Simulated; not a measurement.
# LaC₂: Eliashberg function

LaC₂, tetragonal, space group I4/mmm (No. 139), a = 3.892 Å and c = 6.530 Å. Computed with PBEsol: phonons by linear response on 4 × 4 × 4 wavevectors and couplings interpolated to a 28 × 28 × 28 mesh, at the computed lattice constants.

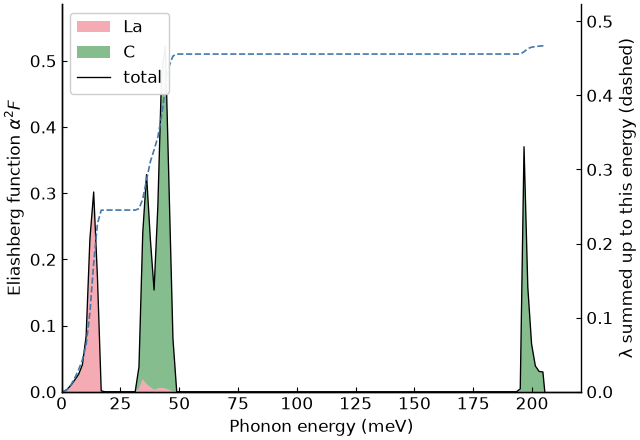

α²F counts the phonons at each energy, weighted by how strongly they scatter electrons at the Fermi level; λ is twice the integral of α²F(ω)/ω. The dashed line ends at λ = 0.47. Phonons under 15.8 meV supply half of it. La accounts for 51 % of λ. The logarithmic mean of the phonon energies, weighted by the coupling, is 21.1 meV.

Cost of the run (DFPT phonons and electron-phonon coupling, PBEsol, LaC2, 3 atoms, k-mesh 20×20×20, cutoff 420 eV, q-mesh 4×4×4, dense mesh 28×28×28): 3.7 min of wall time on 1 × NVIDIA GB200 (shared by up to 2 runs) with 16 threads of Arm Neoverse V2, shared host.
